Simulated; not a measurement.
# Bilayer H-MoTe2 in a field along the normal: induced dipole (PBEsol)

A gate puts a field across bilayer H-MoTe2. How large is the induced dipole, and what happens to the gap?

All values are computed: unnamed code, PBEsol, plane waves, no spin–orbit coupling; sawtooth field with a dipole correction, atoms held at their zero-field places, cell area 10.72 Å². The field is the one in the vacuum. Energy changes count from the zero-field run.

```
field (V/Å)  dipole (e·Å)  energy change (meV)  gap on the path (eV)
       0.05         0.037                 -0.9                  0.53
        0.1         0.074                 -3.7                  0.53
        0.2         0.147                -14.7                  0.52
        0.3             ?                    ?                     ?
        0.4         0.295                -58.9                  0.51
```

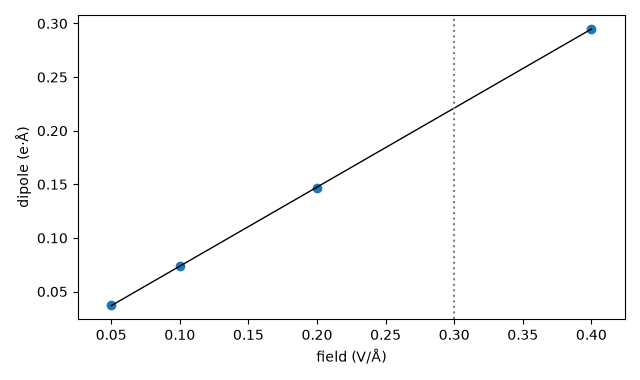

The shown rows (points), the fit (line) and the place of the withheld row (dotted).

**Fit.** A least-squares line through the shown values, as rounded, is dipole = 0.000 + 0.737 × field (V/Å); it misses them by 0.000 e·Å at most. The fit misses the rows by 0.000 e·Å on average, and their plain mean by 0.083 e·Å, so the fit does better. The slope is the electronic polarisability of the cell, α = 0.737 e·Å²/V. It also sets the energy, −αF²/2 for a sheet without a dipole of its own: -59.0 meV at 0.4 V/Å. From the weakest to the strongest field the gap on the path changes by -0.02 eV.

**The withheld row.** The prediction is 0.000 + 0.737 × (0.3) = 0.221 e·Å. The run gave dipole 0.221 e·Å, energy change -33.1 meV, gap on the path 0.52 eV. The miss in dipole is +0.000 e·Å, within the scatter of the fitted rows. The mean of the shown rows would have missed by +0.083 e·Å.

Ions don't move, so the lattice part of the screening is missing; semilocal functionals overestimate polarisabilities somewhat.

Measured cost of this study's runs, whether or not they are used above (Te2Mo, 6 atoms, cutoff 420 eV), all on 4 threads of Intel Xeon at 2.50GHz (Skylake/Cascade Lake), shared host:

| run | level | k-mesh | runs | wall time |
| --- | --- | --- | --- | --- |
| relaxation of atoms | PBEsol+D3(BJ) | 6×6×1 | 1 | 29 s |
| SCF, states at listed k-points and DOS | PBEsol | 12×12×1 | 1 | 31 s |
| SCF and bands | PBEsol | 12×12×1 | 5 | 50 to 53 s each |

[Logs are printed without paths, hosts, clocks, repeated set-up lines and the standing remarks that a program may print on its own settings, such as how far it seeks lower states.]
